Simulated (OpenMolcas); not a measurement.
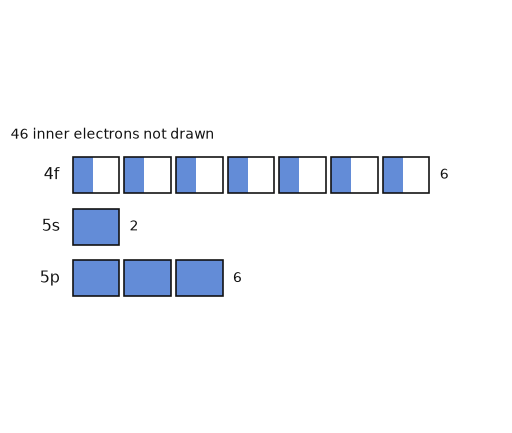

The outer shells of the leading configuration of the lowest level: a box for each of the 2l + 1 orbitals, shaded by the share of the shell that is filled, with the electron count at the right.

**Eu³⁺: multiconfigurational calculation (part 1 of 2)**

System: Eu³⁺, among 6 point charges of −1.5 e at 2.77 Å, trigonal prism (D3h), axial distortion 0.89, whose field is part of the energies.
Method: state-averaged CASSCF, active space 6 electrons in the shell 4f, basis ANO-RCC-VDZP, DKH2 scalar Hamiltonian, spin-orbit coupling by RASSI with atomic mean-field integrals (OpenMolcas).

### Input
```
&GATEWAY
Coord
1

Eu 0.0 0.0 0.0
Basis=ANO-RCC-VDZP
Group=NoSym
NoMove
AngMom=0.0 0.0 0.0
AMFI
XField
6 Angstrom 0
1.913709 0.000000 2.002652 -1.500000
-0.956855 1.657321 2.002652 -1.500000
-0.956855 -1.657321 2.002652 -1.500000
1.913709 0.000000 -2.002652 -1.500000
-0.956855 1.657321 -2.002652 -1.500000
-0.956855 -1.657321 -2.002652 -1.500000
&SEWARD
&RASSCF
FileOrb=start.orb
Symmetry=1
Spin=7
nActEl=6 0 0
Inactive=27
Ras2=7
CIRoot=7 7 1
SDav=7
CIMx=300
Iter=120 100
PrWF=0.3
OrbListing=Nothing
MaxOrb=0
>>> COPY $Project.JobIph JOB001
&RASSCF
FileOrb=start.orb
Symmetry=1
Spin=5
nActEl=6 0 0
Inactive=27
Ras2=7
CIRoot=140 140 1
SDav=140
CIMx=300
Iter=120 100
PrWF=0.3
OrbListing=Nothing
MaxOrb=0
CIOnly
>>> COPY $Project.JobIph JOB002
&RASSCF
FileOrb=start.orb
Symmetry=1
Spin=3
nActEl=6 0 0
Inactive=27
Ras2=7
CIRoot=162 162 1
SDav=588
CIMx=300
Iter=120 100
PrWF=0.3
OrbListing=Nothing
MaxOrb=0
CIOnly
>>> COPY $Project.JobIph JOB003
&RASSI
NrOfJobIphs=2 7 77
1 2 3 4 5 6 7
1 2 3 4 5 6 7 8 9 10 11 12 13 14 15 16 17 18 19 20 21 22 23 24 25 26 27
28 29 30 31 32 33 34 35 36 37 38 39 40 41 42 43 44 45 46 47 48 49 50 51
52 53 54 55 56 57 58 59 60 61 62 63 64 65 66 67 68 69 70 71 72 73 74 75
76 77
IphNames
JOB001
JOB002
EJob
SpinOrbit
DIPRint=1.0
SOCoupling=1000.0
Subsets=2
Property=9
'ANGMOM' 1 'ANGMOM' 2 'ANGMOM' 3 'MLTPL  1' 1 'MLTPL  1' 2 'MLTPL  1' 3
'AMFI' 1 'AMFI' 2 'AMFI' 3
SOProperty=3
'ANGMOM' 1 'ANGMOM' 2 'ANGMOM' 3
```

The file start.orb holds starting orbitals from an earlier step. A driver script formed the levels outside the program, from RASSI's spin-orbit matrix and the active-space energies, averaged over the components of each term or state.

Command:
```bash
OMP_NUM_THREADS=1 MOLCAS_MEM=2252 MOLCAS_PROJECT=a pymolcas a.inp > a.log  # once for each step of the input, in one work folder
```

### Output (extracts)
```
--- SEWARD ---
Basis set label: EU.ANO-RCC...7S6P4D2F1G.

      Electronic valence basis set:
      ------------------
      Associated Effective Charge  63.000000 au
      Associated Actual Charge     63.000000 au
      Nuclear Model: Point charge

      Shell  nPrim  nBasis  Cartesian Spherical Contaminant
         s      25       7        X
         p      22       6        X
         d      15       4                 X
         f      11       2                 X
         g       4       1                 X
                  Relativistic Douglas-Kroll-Hess integrals:
                    - DKH order of Hamiltonian: 2
                    - DKH order of Properties : 0
                  Atomic mean-field integrals
--- RASSCF ---
Wave function specifications:
      -----------------------------

      Number of closed shell electrons          54
      Number of electrons in active shells       6
      Max number of holes in RAS1 space          0
      Max nr of electrons in RAS3 space          0
      Number of inactive orbitals               27
      Number of active orbitals                  7
      Number of secondary orbitals              34
      Spin quantum number                      3.0
      State symmetry                             1
Orbital specifications:
      -----------------------

      Symmetry species                           1
                                                 a
      Frozen orbitals                            0
      Inactive orbitals                         27
      Active orbitals                            7
      RAS1 orbitals                              0
      RAS2 orbitals                              7
      RAS3 orbitals                              0
      Secondary orbitals                        34
      Deleted orbitals                           0
      Number of basis functions                 68
      Number of CSFs                             7
      Number of root(s) required                 7
      Iter CI   SX   CI       RASSCF       Energy    max ROT     max BLB   max BLB  Level Ln srch  Step   QN
          iter iter root      energy       change     param      element    value   shift minimum  type update
 Nr of preliminary CI iterations:   1
      Total energies have been shifted. Add               -10000.00 au
        1   1    8    0  -838.52530687    0.00E+00  -9.48E-02   27  42 1 -3.10E-01*  0.00   0.00    SX    NO
        2   1    8    0  -838.63502570   -1.10E-01*  6.78E-02   21  50 1 -1.49E-01*  0.41   0.00    SX    NO
        3   1    8    0  -838.67139250   -3.64E-02*  3.95E-02   17  41 1  9.40E-02*  0.16   0.00    SX    NO
        4   1    8    0  -838.67961008   -8.22E-03* -2.79E-02   17  41 1 -5.67E-02*  0.31   0.00    SX    NO
        5   1    8    0  -838.68432050   -4.71E-03* -1.05E-02   17  41 1  3.96E-02*  0.21   0.61    QN   YES
        6   1    6    0  -838.68770462   -3.38E-03*  2.93E-04   17  41 1  1.97E-03*  0.25   1.03    QN   YES
        7   1    6    0  -838.68770842   -3.80E-06* -1.29E-04   25  47 1  1.51E-04*  0.25   1.02    QN   YES
        8   1    5    0  -838.68770846   -4.02E-08* -4.93E-05   26  43 1 -6.22E-05   0.25   0.97    QN   YES
        9   1    4    0  -838.68770847   -8.28E-09   6.97E-06   19  48 1 -1.42E-05   0.25   1.15    QN   YES
      Convergence after  9 iterations
       10   1    4    0  -838.68770847   -4.60E-10   6.97E-06   27  39 1 -2.04E-06   0.25   1.15    QN   YES
      Natural orbitals and occupation numbers for root  1
      sym 1:   1.000000   1.000000   1.000000   0.000000   1.000000   1.000000   1.000000
      Natural orbitals and occupation numbers for root  2
      sym 1:   1.000000   1.000000   1.000000   1.000000  -0.000000   1.000000   1.000000
      Natural orbitals and occupation numbers for root  3
      sym 1:   1.000000   1.000000  -0.000000   1.000000   1.000000   1.000000   1.000000
::    RASSCF root number  1 Total energy: -10838.69000660
::    RASSCF root number  2 Total energy: -10838.68967669
::    RASSCF root number  3 Total energy: -10838.68967669
::    RASSCF root number  4 Total energy: -10838.68801772
::    RASSCF root number  5 Total energy: -10838.68801772
::    RASSCF root number  6 Total energy: -10838.68429600
::    RASSCF root number  7 Total energy: -10838.68426784
--- RASSCF ---
Wave function specifications:
      -----------------------------

      Number of closed shell electrons          54
      Number of electrons in active shells       6
      Max number of holes in RAS1 space          0
      Max nr of electrons in RAS3 space          0
      Number of inactive orbitals               27
      Number of active orbitals                  7
      Number of secondary orbitals              34
      Spin quantum number                      2.0
      State symmetry                             1
Orbital specifications:
      -----------------------

      Symmetry species                           1
                                                 a
      Frozen orbitals                            0
      Inactive orbitals                         27
      Active orbitals                            7
      RAS1 orbitals                              0
      RAS2 orbitals                              7
      RAS3 orbitals                              0
      Secondary orbitals                        34
      Deleted orbitals                           0
      Number of basis functions                 68
      Number of CSFs                           140
      Number of root(s) required               140
      Iter CI   SX   CI       RASSCF       Energy    max ROT     max BLB   max BLB  Level Ln srch  Step   QN
          iter iter root      energy       change     param      element    value   shift minimum  type update
 Nr of preliminary CI iterations:   1
        1   1    0    0-10838.46436822    0.00E+00   0.00E+00   28  53 1 -1.74E-02*  0.00   0.00    SX    NO
      Natural orbitals and occupation numbers for root  1
      sym 1:   0.955828   0.822485   0.823410   0.796762   0.823410   0.822485   0.955620
      Natural orbitals and occupation numbers for root  2
      sym 1:   0.925424   0.888741   0.820015   0.796906   0.752244   0.906757   0.909912
      Natural orbitals and occupation numbers for root  3
      sym 1:   0.910248   0.906763   0.752348   0.796907   0.819796   0.888735   0.925204
::    RASSCF root number  1 Total energy: -10838.57780187
::    RASSCF root number  2 Total energy: -10838.57740757
::    RASSCF root number  3 Total energy: -10838.57740757
::    RASSCF root number  4 Total energy: -10838.57652848
::    RASSCF root number  5 Total energy: -10838.57652848
::    RASSCF root number  6 Total energy: -10838.56192568
::    RASSCF root number  7 Total energy: -10838.56192568
::    RASSCF root number  8 Total energy: -10838.56146734
::    RASSCF root number  9 Total energy: -10838.56146734
::    RASSCF root number 10 Total energy: -10838.56123931
::    RASSCF root number 11 Total energy: -10838.56121597
::    RASSCF root number 12 Total energy: -10838.56121597
::    RASSCF root number 13 Total energy: -10838.56118247
::    RASSCF root number 14 Total energy: -10838.56118230
::    RASSCF root number 15 Total energy: -10838.56115530
::    RASSCF root number 16 Total energy: -10838.56115530
::    RASSCF root number 17 Total energy: -10838.56108535
::    RASSCF root number 18 Total energy: -10838.56107760
::    RASSCF root number 19 Total energy: -10838.56104966
::    RASSCF root number 20 Total energy: -10838.56104966
::    RASSCF root number 21 Total energy: -10838.56103122
::    RASSCF root number 22 Total energy: -10838.56103122
::    RASSCF root number 23 Total energy: -10838.55638167
::    RASSCF root number 24 Total energy: -10838.55627056
::    RASSCF root number 25 Total energy: -10838.55627056
::    RASSCF root number 26 Total energy: -10838.55593503
::    RASSCF root number 27 Total energy: -10838.55593503
::    RASSCF root number 28 Total energy: -10838.55525933
::    RASSCF root number 29 Total energy: -10838.55525466
::    RASSCF root number 30 Total energy: -10838.55381751
--- RASSCF ---
Wave function specifications:
      -----------------------------

      Number of closed shell electrons          54
      Number of electrons in active shells       6
      Max number of holes in RAS1 space          0
      Max nr of electrons in RAS3 space          0
      Number of inactive orbitals               27
      Number of active orbitals                  7
      Number of secondary orbitals              34
      Spin quantum number                      1.0
      State symmetry                             1
Orbital specifications:
      -----------------------

      Symmetry species                           1
                                                 a
      Frozen orbitals                            0
      Inactive orbitals                         27
      Active orbitals                            7
      RAS1 orbitals                              0
      RAS2 orbitals                              7
      RAS3 orbitals                              0
      Secondary orbitals                        34
      Deleted orbitals                           0
      Number of basis functions                 68
      Number of CSFs                           588
      Number of root(s) required               162
      Iter CI   SX   CI       RASSCF       Energy    max ROT     max BLB   max BLB  Level Ln srch  Step   QN
          iter iter root      energy       change     param      element    value   shift minimum  type update
 Nr of preliminary CI iterations:   1
        1   1    0    0-10838.45693131    0.00E+00   0.00E+00   28  53 1 -2.05E-02*  0.00   0.00    SX    NO
      Natural orbitals and occupation numbers for root  1
      sym 1:   0.874951   0.856125   0.835391   0.858173   0.848132   0.854439   0.872789
      Natural orbitals and occupation numbers for root  2
      sym 1:   0.874979   0.854442   0.848142   0.856121   0.835386   0.858175   0.872755
      Natural orbitals and occupation numbers for root  3
      sym 1:   0.884343   0.858255   0.840177   0.836431   0.840177   0.858255   0.882362
::    RASSCF root number  1 Total energy: -10838.48377355
::    RASSCF root number  2 Total energy: -10838.48377355
::    RASSCF root number  3 Total energy: -10838.48376413
::    RASSCF root number  4 Total energy: -10838.48042693
::    RASSCF root number  5 Total energy: -10838.48042693
::    RASSCF root number  6 Total energy: -10838.47984225
::    RASSCF root number  7 Total energy: -10838.47984225
::    RASSCF root number  8 Total energy: -10838.47937226
::    RASSCF root number  9 Total energy: -10838.47937226
::    RASSCF root number 10 Total energy: -10838.47895275
::    RASSCF root number 11 Total energy: -10838.47895275
::    RASSCF root number 12 Total energy: -10838.47855979
::    RASSCF root number 13 Total energy: -10838.47855979
::    RASSCF root number 14 Total energy: -10838.47818696
::    RASSCF root number 15 Total energy: -10838.47818690
::    RASSCF root number 16 Total energy: -10838.47783830
::    RASSCF root number 17 Total energy: -10838.47783830
::    RASSCF root number 18 Total energy: -10838.47752462
::    RASSCF root number 19 Total energy: -10838.47752462
::    RASSCF root number 20 Total energy: -10838.47726587
::    RASSCF root number 21 Total energy: -10838.47725359
::    RASSCF root number 22 Total energy: -10838.47705811
::    RASSCF root number 23 Total energy: -10838.47705811
::    RASSCF root number 24 Total energy: -10838.47693195
::    RASSCF root number 25 Total energy: -10838.47693195
::    RASSCF root number 26 Total energy: -10838.47688899
::    RASSCF root number 27 Total energy: -10838.47441498
::    RASSCF root number 28 Total energy: -10838.47441498
::    RASSCF root number 29 Total energy: -10838.47405319
::    RASSCF root number 30 Total energy: -10838.47405319
```

(Continued in part 2.) Outcome of the run: converged.

Time and hardware: the OpenMolcas run behind this took 56 s on one thread (processor not recorded).
